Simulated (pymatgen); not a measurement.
# ZnHOF: powder lines when the lattice is scaled

ZnHOF in the orthorhombic space group Pnma; a = 10.228 Å, b = 3.112 Å and c = 4.716 Å. Kinematic patterns for Cu Kα radiation (1.5418 Å), computed for this cell and for copies with all axes scaled by −2.0 % and −1.0 %.

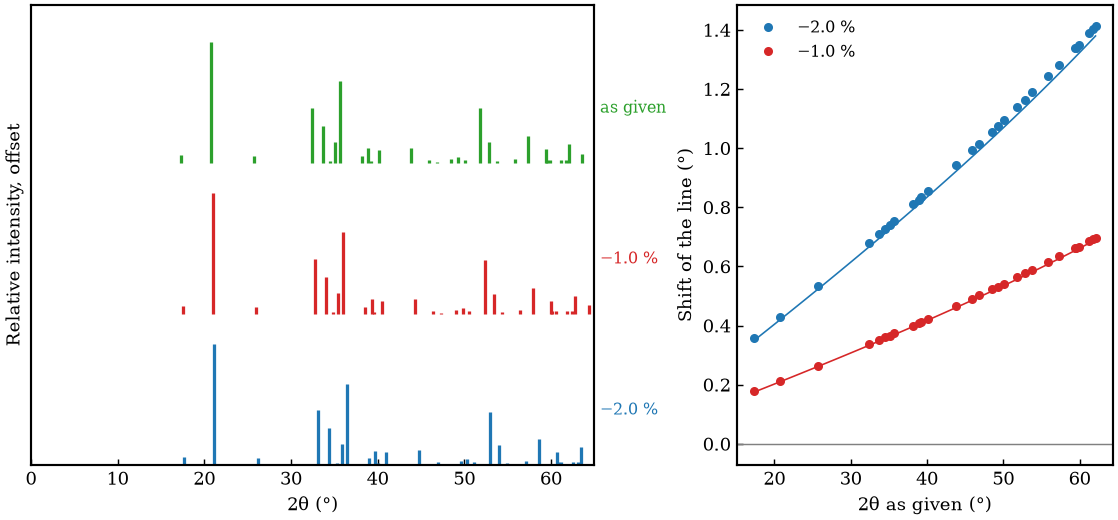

When every axis shrinks by 2.0 %, (200) at 17.34° moves by 0.36° and (610) at 62.08° by 1.41°. Differentiating Bragg's law gives Δ(2θ) = −2 tan θ · Δd/d (the curves on the right), so the same strain shifts lines at high angles most. That's why lattice constants are best taken from them.

Wall times of the underlying runs (pymatgen, X-ray powder pattern, ZnHOF): 3 runs, 1.3 s each, on 1 thread of Arm Neoverse V2, shared host.
